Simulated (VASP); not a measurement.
# The band structure of Al₂O₃, by element

Corundum (Al₂O₃) in the trigonal space group R3̄c; a = 4.760 Å and c = 12.996 Å. An r²SCAN calculation by VASP (4 × 4 × 4 k-points). The size of the dots shows how much of each state lies on each element, as shares of the weight projected on atoms.

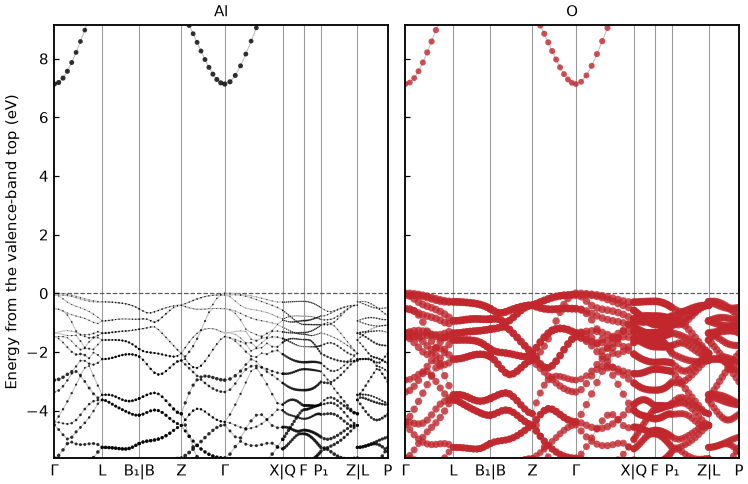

At the valence-band top, at Γ, 96 % of the weight lies on O and 4 % on Al. At the conduction-band bottom, at Γ, 55 % of the weight lies on O and 45 % on Al. Both band edges lie at Γ on this path. The smallest gap on the path, 7.13 eV, is a vertical one to within 0.01 eV.

Measured cost: 3.8 min on 8 MPI ranks of AMD EPYC 7R43 (Zen 3), shared host (VASP, SCF and bands, r2SCAN, Al2O3, 10 atoms, k-mesh 4×4×4, cutoff 520 eV).
